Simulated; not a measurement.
## Molecular dynamics of C2H11AlAsNSiZn (part 1 of 2)

- system: C2H11AlAsNSiZn
- method: RKS PBE-d3bjatm/6-31G*

The geometry comes from this level: PBE0-D4/def2-TZVP. Figures and captions count atoms from 1; the log counts them from 0 in places.

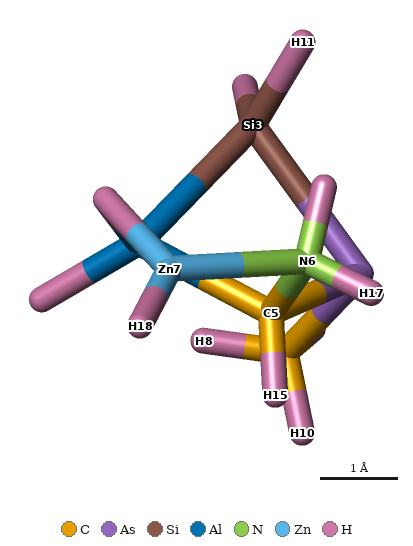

*The structure as given in the input (stick view, seen at an oblique angle; atoms are numbered from 1 in the order of the input). Sticks mark near contacts.*

## Input file
```yaml
crystal:
  periodic: [false, false, false]
  atoms:
    - {symbol: C, position_ang: [0.451238, -2.536903, 0.643209]}
    - {symbol: As, position_ang: [0.803462, -0.758534, 1.432468]}
    - {symbol: Si, position_ang: [2.110989, 0.029632, -0.440352]}
    - {symbol: Al, position_ang: [-0.133333, 0.076416, -1.416817]}
    - {symbol: C, position_ang: [-0.734807, 0.182915, 0.527572]}
    - {symbol: N, position_ang: [-0.733493, 1.633415, 0.899377]}
    - {symbol: Zn, position_ang: [-1.799245, 2.285964, -0.745191]}
    - {symbol: H, position_ang: [0.280423, -2.507857, -0.435783]}
    - {symbol: H, position_ang: [1.312777, -3.174574, 0.842522]}
    - {symbol: H, position_ang: [-0.425335, -2.966711, 1.129624]}
    - {symbol: H, position_ang: [2.730704, 1.331159, -0.030803]}
    - {symbol: H, position_ang: [3.238691, -0.889424, -0.767646]}
    - {symbol: H, position_ang: [-0.738982, -0.918753, -2.499884]}
    - {symbol: H, position_ang: [-0.643184, 1.708982, -1.867800]}
    - {symbol: H, position_ang: [-1.680895, -0.244040, 0.867444]}
    - {symbol: H, position_ang: [0.213845, 2.001301, 0.858725]}
    - {symbol: H, position_ang: [-1.060954, 1.795532, 1.847172]}
    - {symbol: H, position_ang: [-3.191911, 2.951457, -0.843848]}
basis:
  gaussian: {orbitals: "6-31G*"}
hamiltonian: {xc: {name: PBE}, dispersion: d3bjatm}
md: {timestep: 0.5 fs, n_steps: 30, ensemble: nvt_langevin, temperature: 1000, initial_velocities: maxwell_boltzmann, friction: 0.01, seed: 71}
```

Command:
```bash
dft run in.yaml --threads 4 --pin off --events-out ev --progress --plain --max-ram 66560MiB --backend cpu
```

## Log
```
Functional definition: PBE
  name "PBE"
  cite "Perdew, Burke & Ernzerhof, Phys. Rev. Lett. 77, 3865 (1996) doi:10.1103/PhysRevLett.77.3865"
  parent pbe
  parameter kappa = 0.804
  parameter beta = 0.06672455060314922
  exchange = pbe_x(kappa = kappa, mu = beta*pi^2/3)
  correlation = pbe_c(beta = beta)
2169 factors; their error is unknown
mean field evaluation 1: about -127416.2721 eV, gradient 9.0e1 eV
mean field evaluation 2: about -127359.5820 eV, gradient 1.7e2 eV
mean field evaluation 4: about -127431.2200 eV, gradient 1.8e1 eV
mean field evaluation 8: about -127432.0511 eV, gradient 5.0e-1 eV
mean field evaluation 16: about -127431.9066 eV, gradient 3.6e-3 eV
mean field -127431.90664261 eV, -4683.0361926673 hartree, gradient 3.1e-5 eV, S^2 0.000000; 0 other end points of the search recorded, 0 dependent functions left out
the calculation of the forces begins
reference -127431.90670401 eV, -4683.0361949235 hartree; 60, 60 occupied and 116, 116 virtual orbitals, 2169 factors
md step     0: t =     0.00 fs  T =   944.4 K  F+E_penalty+E_count = -127432.53335846 eV  E_kin = 2.197420 eV  (32 SCF iters)
these checks for a lower state are left out or cut short: starts, cluster_reference, orbital_swaps, neighbouring_geometries, increment
2169 factors; their error is unknown
mean field -127431.87115376 eV, -4683.0348884761 hartree, gradient 2.3e-5 eV, S^2 0.000000; 0 other end points of the search recorded, 0 dependent functions left out
the calculation of the forces begins
reference -127431.87121513 eV, -4683.0348907312 hartree; 60, 60 occupied and 116, 116 virtual orbitals, 2169 factors
md step     1: t =     0.50 fs  T =   922.0 K  F+E_penalty+E_count = -127432.49847678 eV  E_kin = 2.145128 eV  (31 SCF iters, 3 dispersion substeps)
[... from here on the SCF iterations and repeated set-up lines of each step are left out, up to the last step ...]
md step     2: t =     1.00 fs  T =   861.2 K  F+E_penalty+E_count = -127432.38469480 eV  E_kin = 2.003741 eV  (31 SCF iters, 3 dispersion substeps)
md step     3: t =     1.50 fs  T =   783.4 K  F+E_penalty+E_count = -127432.22718593 eV  E_kin = 1.822704 eV  (31 SCF iters, 3 dispersion substeps)
md step     4: t =     2.00 fs  T =   740.9 K  F+E_penalty+E_count = -127432.06055792 eV  E_kin = 1.723817 eV  (31 SCF iters, 3 dispersion substeps)
md step     5: t =     2.50 fs  T =   660.9 K  F+E_penalty+E_count = -127431.91412315 eV  E_kin = 1.537633 eV  (31 SCF iters, 3 dispersion substeps)
md step     6: t =     3.00 fs  T =   625.6 K  F+E_penalty+E_count = -127431.81010099 eV  E_kin = 1.455506 eV  (31 SCF iters, 3 dispersion substeps)
md step     7: t =     3.50 fs  T =   594.7 K  F+E_penalty+E_count = -127431.74808486 eV  E_kin = 1.383692 eV  (32 SCF iters, 3 dispersion substeps)
md step     8: t =     4.00 fs  T =   551.2 K  F+E_penalty+E_count = -127431.72324183 eV  E_kin = 1.282540 eV  (32 SCF iters, 3 dispersion substeps)
md step     9: t =     4.50 fs  T =   581.2 K  F+E_penalty+E_count = -127431.73344624 eV  E_kin = 1.352246 eV  (32 SCF iters, 3 dispersion substeps)
md step    10: t =     5.00 fs  T =   594.8 K  F+E_penalty+E_count = -127431.76109347 eV  E_kin = 1.383977 eV  (31 SCF iters, 3 dispersion substeps)
md step    11: t =     5.50 fs  T =   633.4 K  F+E_penalty+E_count = -127431.77869493 eV  E_kin = 1.473636 eV  (31 SCF iters, 3 dispersion substeps)
md step    12: t =     6.00 fs  T =   601.2 K  F+E_penalty+E_count = -127431.76358800 eV  E_kin = 1.398897 eV  (31 SCF iters, 3 dispersion substeps)
md step    13: t =     6.50 fs  T =   636.5 K  F+E_penalty+E_count = -127431.70805533 eV  E_kin = 1.480839 eV  (32 SCF iters, 3 dispersion substeps)
md step    14: t =     7.00 fs  T =   632.2 K  F+E_penalty+E_count = -127431.61946027 eV  E_kin = 1.470914 eV  (32 SCF iters, 3 dispersion substeps)
md step    15: t =     7.50 fs  T =   607.4 K  F+E_penalty+E_count = -127431.51716818 eV  E_kin = 1.413137 eV  (31 SCF iters, 3 dispersion substeps)
md step    16: t =     8.00 fs  T =   604.1 K  F+E_penalty+E_count = -127431.43595243 eV  E_kin = 1.405649 eV  (32 SCF iters, 3 dispersion substeps)
md step    17: t =     8.50 fs  T =   572.1 K  F+E_penalty+E_count = -127431.40442827 eV  E_kin = 1.331194 eV  (32 SCF iters, 3 dispersion substeps)
md step    18: t =     9.00 fs  T =   597.0 K  F+E_penalty+E_count = -127431.42364370 eV  E_kin = 1.388952 eV  (32 SCF iters, 3 dispersion substeps)
md step    19: t =     9.50 fs  T =   623.9 K  F+E_penalty+E_count = -127431.46187508 eV  E_kin = 1.451523 eV  (31 SCF iters, 3 dispersion substeps)
md step    20: t =    10.00 fs  T =   645.0 K  F+E_penalty+E_count = -127431.49350678 eV  E_kin = 1.500746 eV  (32 SCF iters, 3 dispersion substeps)
md step    21: t =    10.50 fs  T =   666.8 K  F+E_penalty+E_count = -127431.49806745 eV  E_kin = 1.551403 eV  (31 SCF iters, 3 dispersion substeps)
md step    22: t =    11.00 fs  T =   673.1 K  F+E_penalty+E_count = -127431.45888947 eV  E_kin = 1.566152 eV  (32 SCF iters, 3 dispersion substeps)
md step    23: t =    11.50 fs  T =   610.0 K  F+E_penalty+E_count = -127431.37998959 eV  E_kin = 1.419279 eV  (32 SCF iters, 3 dispersion substeps)
md step    24: t =    12.00 fs  T =   571.1 K  F+E_penalty+E_count = -127431.28262721 eV  E_kin = 1.328855 eV  (32 SCF iters, 3 dispersion substeps)
md step    25: t =    12.50 fs  T =   552.4 K  F+E_penalty+E_count = -127431.19073289 eV  E_kin = 1.285335 eV  (33 SCF iters, 3 dispersion substeps)
md step    26: t =    13.00 fs  T =   543.5 K  F+E_penalty+E_count = -127431.12066766 eV  E_kin = 1.264448 eV  (33 SCF iters, 3 dispersion substeps)
md step    27: t =    13.50 fs  T =   519.4 K  F+E_penalty+E_count = -127431.07952182 eV  E_kin = 1.208420 eV  (33 SCF iters, 3 dispersion substeps)
md step    28: t =    14.00 fs  T =   507.2 K  F+E_penalty+E_count = -127431.07632444 eV  E_kin = 1.179990 eV  (33 SCF iters, 3 dispersion substeps)
md step    29: t =    14.50 fs  T =   526.4 K  F+E_penalty+E_count = -127431.10341478 eV  E_kin = 1.224792 eV  (33 SCF iters, 3 dispersion substeps)
these checks for a lower state are left out or cut short: starts, cluster_reference, orbital_swaps, neighbouring_geometries, increment
2169 factors; their error is unknown
mean field -127430.50886263 eV, -4682.9848252003 hartree, gradient 2.4e-5 eV, S^2 0.000000; 0 other end points of the search recorded, 0 dependent functions left out
the calculation of the forces begins
reference -127430.50892311 eV, -4682.9848274229 hartree; 60, 60 occupied and 116, 116 virtual orbitals, 2169 factors
2169 factors; their error is unknown
mean field evaluation 256: about -127430.6619 eV, gradient 4.2e-1 eV
mean field -127430.50886263 eV, -4682.9848252003 hartree, gradient 3.5e-5 eV, S^2 0.000000; 1 other end points of the search recorded, 0 dependent functions left out
the calculation of the forces begins
reference -127430.50892311 eV, -4682.9848274229 hartree; 60, 60 occupied and 116, 116 virtual orbitals, 2169 factors
md step    30: t =    15.00 fs  T =   560.6 K  F+E_penalty+E_count = -127431.14581422 eV  E_kin = 1.304370 eV  (34 SCF iters, 3 dispersion substeps)
```

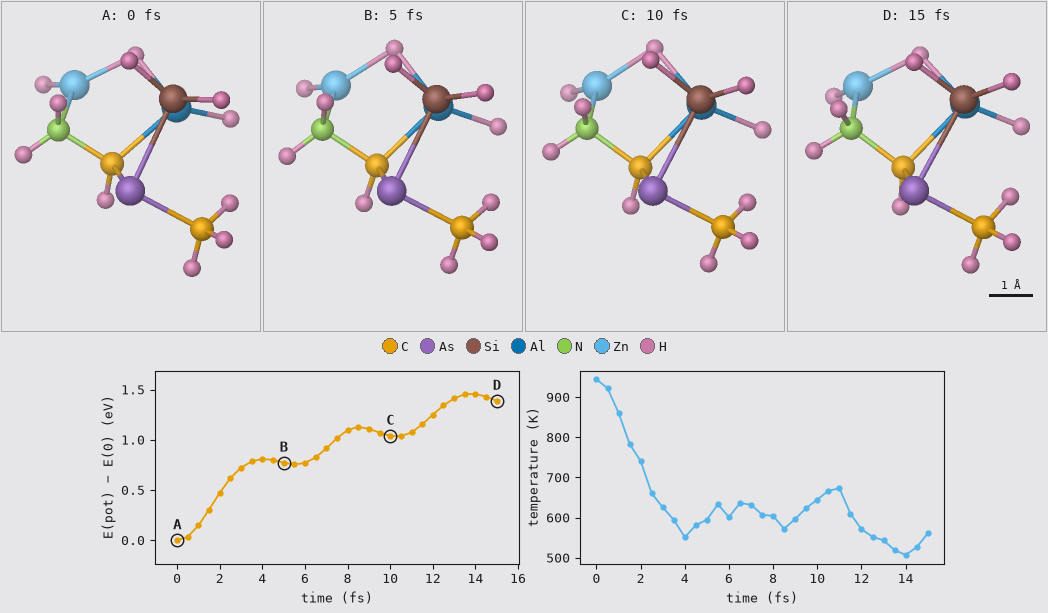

*Frames of the molecular dynamics (ball-and-stick, seen at a tilt) above the curves, on which the letters mark them.*

The trajectory kept here has 31 frames over 15 fs. The temperature starts at 944 K, ranges from 507 to 944 K and averages 586 K over the second half. The potential energy ends 1.388 eV above its first value. After an unweighted best fit of the last frame on the first, the root-mean-square displacement is 0.23 Å, and H13 has moved furthest (0.48 Å).

```
Total energy: -127431.14587470 eV, -4683.0082349624 hartree
Atom 0 at     0.401235    -2.427446     0.605748 Å, force     0.847897    -2.207354    -1.734034 eV/Å
Atom 1 at     0.800821    -0.733795     1.438504 Å, force     1.525431     0.094102     0.464412 eV/Å
Atom 2 at     2.122988    -0.030596    -0.523248 Å, force     2.146593     1.389672     0.840863 eV/Å
Atom 3 at     0.043283     0.114340    -1.472302 Å, force    -1.422568     0.259884     0.416069 eV/Å
Atom 4 at    -0.718710     0.028501     0.491158 Å, force     0.453790     1.516131    -1.207155 eV/Å
Atom 5 at    -0.756900     1.548953     0.737811 Å, force     0.859731     0.987892     2.678941 eV/Å
Atom 6 at    -1.834711     2.321403    -0.675055 Å, force     0.283732    -0.495387    -0.566593 eV/Å
Atom 7 at     0.218889    -2.276485    -0.548417 Å, force     0.212716    -0.518351     1.967096 eV/Å
Atom 8 at     1.246975    -3.233544     0.747281 Å, force    -1.434359     1.401238    -0.194672 eV/Å
Atom 9 at    -0.520991    -2.786525     1.087749 Å, force    -0.062054    -0.324233    -0.188041 eV/Å
Atom 10 at     2.651136     1.356913    -0.010272 Å, force    -0.214700    -0.539818    -0.267958 eV/Å
Atom 11 at     3.420448    -0.609692    -1.123033 Å, force    -0.469164    -0.157118     0.443606 eV/Å
Atom 12 at    -0.327868    -1.129478    -2.294666 Å, force    -0.514192    -0.575394    -1.025150 eV/Å
Atom 13 at    -0.519638     1.753331    -1.779121 Å, force    -0.320737    -0.063093    -0.243852 eV/Å
Atom 14 at    -1.614021    -0.526281     0.821305 Å, force    -0.258243     0.657086    -0.042870 eV/Å
Atom 15 at     0.185055     1.981592     1.072293 Å, force    -0.859186    -1.145002    -1.569319 eV/Å
Atom 16 at    -1.197874     1.780876     1.637501 Å, force    -0.881953    -0.399693     0.365883 eV/Å
Atom 17 at    -3.322007     2.684992    -0.747666 Å, force     0.107265     0.119439    -0.137225 eV/Å
Dipole moment:    -0.296776     0.385346     0.482437 e Å
```

## Trajectory as extended XYZ (Å, eV, eV/Å), 12 of the 31 frames kept, from step=0 to step=30
```
18
Properties=species:S:1:pos:R:3:forces:R:3 step=0 time_fs=0.0 energy=-127432.53336 temperature=944.4
C     0.4512   -2.5369    0.6432   -0.0193  -0.0234  -0.0259
As    0.8035   -0.7585    1.4325    0.2402   0.1126   0.5357
Si    2.1110    0.0296   -0.4404   -0.1213   0.0184  -0.1556
Al   -0.1333    0.0764   -1.4168    0.0085   0.1573  -0.0604
C    -0.7348    0.1829    0.5276   -0.0931   0.0438  -0.2609
N    -0.7335    1.6334    0.8994   -0.5642   0.2347  -0.7158
Zn   -1.7992    2.2860   -0.7452    0.2721  -0.2681   0.2706
H     0.2804   -2.5079   -0.4358   -0.0630  -0.0068  -0.3582
H     1.3128   -3.1746    0.8425    0.2787  -0.2114   0.0621
H    -0.4253   -2.9667    1.1296   -0.2859  -0.1479   0.1543
H     2.7307    1.3312   -0.0308    0.1274   0.2104   0.0589
H     3.2387   -0.8894   -0.7676    0.2147  -0.1409  -0.0571
H    -0.7390   -0.9188   -2.4999   -0.1040  -0.1201  -0.1486
H    -0.6432    1.7090   -1.8678   -0.0853   0.0996   0.0478
H    -1.6809   -0.2440    0.8674   -0.3142  -0.1206   0.0982
H     0.2138    2.0013    0.8587    0.5422   0.1823   0.0029
H    -1.0610    1.7955    1.8472   -0.1752   0.1194   0.5546
H    -3.1919    2.9515   -0.8438    0.1414  -0.1393  -0.0025
18
Properties=species:S:1:pos:R:3:forces:R:3 step=3 time_fs=1.5 energy=-127432.22719 temperature=783.4
C     0.4470   -2.5165    0.6446    1.2031  -1.1342  -1.3750
As    0.8000   -0.7580    1.4329    0.6141   0.1412   0.5914
Si    2.1073    0.0235   -0.4454   -0.1786  -1.0723  -0.4498
Al   -0.1131    0.0867   -1.4149   -0.3484  -0.0625  -0.4247
C    -0.7234    0.1547    0.5237    0.6544   1.1424  -0.5799
N    -0.7351    1.6249    0.8873    1.8184   0.7348  -1.2796
Zn   -1.8028    2.2884   -0.7392    0.2463  -0.2428   0.1902
H     0.2585   -2.5031   -0.4795    0.2089   0.0424   0.9817
H     1.3320   -3.2234    0.8328   -1.0233   0.8611  -0.1560
H    -0.4337   -2.9206    1.1180   -0.6055  -0.4099   0.3712
H     2.6966    1.2699   -0.0432    0.6392   1.2980   0.3943
H     3.2638   -0.8719   -0.8159   -0.0552  -0.0108   0.0376
H    -0.6992   -0.9871   -2.4714   -0.0095   0.1512  -0.0119
H    -0.6362    1.7607   -1.8955   -0.0844  -0.1814   0.1767
H    -1.6328   -0.2212    0.9070   -1.5097  -0.8252   0.3834
H     0.2976    1.9912    0.8264   -2.1288  -0.4979   0.5533
H    -1.1405    1.7861    1.8061    0.3109   0.2475   0.5985
H    -3.2151    2.9381   -0.8216    0.2482  -0.1818  -0.0013
18
Properties=species:S:1:pos:R:3:forces:R:3 step=5 time_fs=2.5 energy=-127431.91412 temperature=660.9
C     0.4466   -2.5044    0.6439    1.1243  -1.7949  -1.7411
As    0.7987   -0.7579    1.4337    0.8605   0.1621   0.6226
Si    2.1058    0.0187   -0.4499   -0.1859  -1.5508  -0.5700
Al   -0.1006    0.0936   -1.4153   -0.5745  -0.2516  -0.6496
C    -0.7155    0.1370    0.5210    0.3693   1.4349  -0.5384
N    -0.7359    1.6183    0.8789    2.2570   0.7593  -1.2289
Zn   -1.8045    2.2904   -0.7350    0.2449  -0.2269   0.1315
H     0.2438   -2.4963   -0.5007    0.3453   0.0746   1.4963
H     1.3335   -3.2517    0.8244   -1.4404   1.2808  -0.1930
H    -0.4524   -2.8942    1.1148   -0.3343  -0.3625   0.2527
H     2.6769    1.2456   -0.0478    0.8747   1.8155   0.5573
H     3.2798   -0.8560   -0.8459   -0.1733   0.0306   0.0868
H    -0.6770   -1.0359   -2.4529    0.0585   0.3643   0.0868
H    -0.6297    1.7989   -1.9104   -0.0869  -0.3521   0.2455
H    -1.6210   -0.2180    0.9365   -1.4752  -0.9035   0.2800
H     0.3308    1.9788    0.8104   -2.8425  -0.5632   0.7908
H    -1.1911    1.7758    1.7845    0.6927   0.2793   0.3734
H    -3.2254    2.9313   -0.8072    0.2858  -0.1957  -0.0028
```

Run time: the run behind this (18 atoms in its input) took 2 min of wall time on 4 threads of AMD EPYC 7R13. The host was shared with other jobs. The program was a development build.
